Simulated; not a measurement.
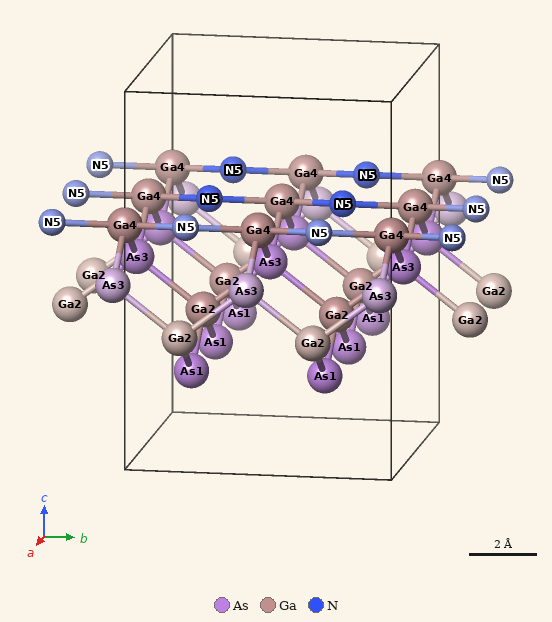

Figure 1. The structure as given in the input (ball-and-stick view of the 2 × 2 repeat of the cell, with the vacuum cut short, seen slightly off an axis; neighbours outside the cell are drawn fainter; atoms are numbered from 1 in the order of the input). An atom can appear more than once, as a periodic image.

# Single-point calculation of Ga2As2N (part 1 of 3)

The run: single-point calculation of Ga2As2N (slab, 5 atoms in the cell). Method and program: DFT, PBE, plane waves, PAW, PAW set soft_1, spin-polarised.

The structure derives from an entry of the Crystallography Open Database. Figures and captions count atoms from 1; the log counts them from 0 in places.

### The program's output
```
Engine: dft, aarch64-unknown-linux-gnu
Pseudopotentials: kind: paw
Pseudopotential: As, paw, valence charge 15, recommended cutoff 420 eV (normal), [file]
Pseudopotential: Ga, paw, valence charge 13, recommended cutoff 420 eV (normal), [file]
Pseudopotential: N, paw, valence charge 5, recommended cutoff 420 eV (normal), [file]
Functional definition: PBE
  parameter kappa = 0.804
  parameter beta = 0.06672455060314922
  exchange = pbe_x(kappa = kappa, mu = beta*pi^2/3)
  correlation = pbe_c(beta = beta)
Crystal: 5 atoms, lattice volume = 328.345 Å³
Basis set: ecut = 420 eV, 6467 PW (Γ), exchange–correlation on 60×60×270 points (8 copies of the dense FFT grid, shifted against one another)
Bands: 39, of which v1, the nominal top of the filled ones, is band 31 counted from 1 (30 counted from 0)
Symmetry: 2 space group operations
k-points: 16 of 49 (time reversal used)
Non-local potential: As, projectors of the file, l = 0: 2, l = 1: 2, l = 2: 3, l = 3: 1
Non-local potential: Ga, projectors of the file, l = 0: 2, l = 1: 2, l = 2: 3, l = 3: 1
Non-local potential: N, projectors of the file, l = 0: 2, l = 1: 2, l = 2: 1
PAW form: soft (Blöchl's): semilocal exchange-correlation on the pseudo side does not see the compensation charge
PAW one-centre angular grid: As, 590 points (default); XC on 64 Gauss nodes
PAW one-centre angular grid: Ga, 590 points (default); XC on 64 Gauss nodes
PAW one-centre angular grid: N, 110 points (default); XC on 64 Gauss nodes
Initial density: superposition of atomic densities (neutral atoms: chi_scale 0, normalization atom)
Starting moments: Σ|m| = 3 μB on 1 of 5 sites
Initial wavefunctions: pseudopotential atomic-orbital guess
Functional: x = pbe(κ = 0.804, μ = 0.2195149727645171), c = pbe(β = 0.06672455060314922)
```

Time and hardware: the run behind this (5 atoms in its input) took 39 s on 2 threads of Arm Neoverse V1, with a peak memory of 0.69 GiB. Launch command: `dft run input.yaml --threads 2 --pin off --max-ram 6144MiB --backend cpu --events-out ev --progress --plain --runs-dir out`. The host was shared, and the program was a development build.
